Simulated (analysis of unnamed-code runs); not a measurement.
# A hopping polaron: hole on O in Rb₂MoO₄

In Rb₂MoO₄ (C2/m) one electron was removed, and the hole traps itself on an O atom with the lattice distorted round it. The picture follows the energy (PBEsol+U, 56 atoms) while all atoms move in a straight line from the structure with the hole on one atom to that with it on another, 3.1 Å away, keeping the lowest state found at each point.

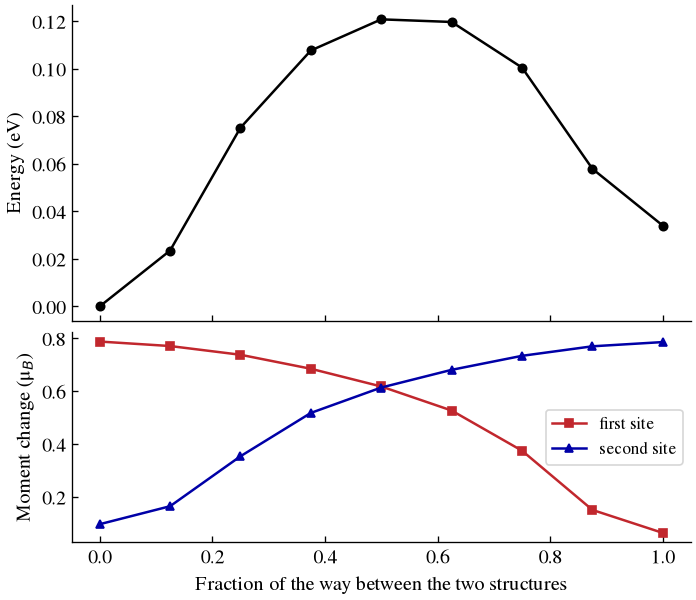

The energy rises to 0.12 eV halfway and the end lies 0.03 eV above the start. At the start the hole sits on the first O atom, whose moment differs from that in the host by 0.79 μB; at the end it sits on the second. At the top both atoms share it (0.62 and 0.61 μB). The straight line between the structures isn't the lowest path, and only a few of its points were run, so this is a rough figure for the barrier. Both the trapping and the barrier depend on the U that was chosen. Whether Rb₂MoO₄ takes this structure at room conditions isn't tested here.

Unless a measurement is named, the values are calculated.

Wall times in the study that this comes from, which may hold more runs than are used here (Rb2MoO4, 56 atoms, k-mesh 1×1×1, cutoff 420 eV), all on 8 threads of Arm Neoverse V2, shared host:

| run | level | charge | runs | wall time |
| --- | --- | --- | --- | --- |
| relaxation of atoms | PBEsol+U | 0 | 1 | 18 s |
| relaxation of atoms | PBEsol+U, spin-polarised | +1 | 2 | 60 s to 1.9 min each |
| SCF, from a saved state | PBEsol+U, spin-polarised | +1 | 10 | 17 to 38 s each |
| SCF | PBEsol+U, spin-polarised | +1 | 1 | 24 s |

Each time is that of one step. Some steps read the files of earlier runs, which need not all be listed here.
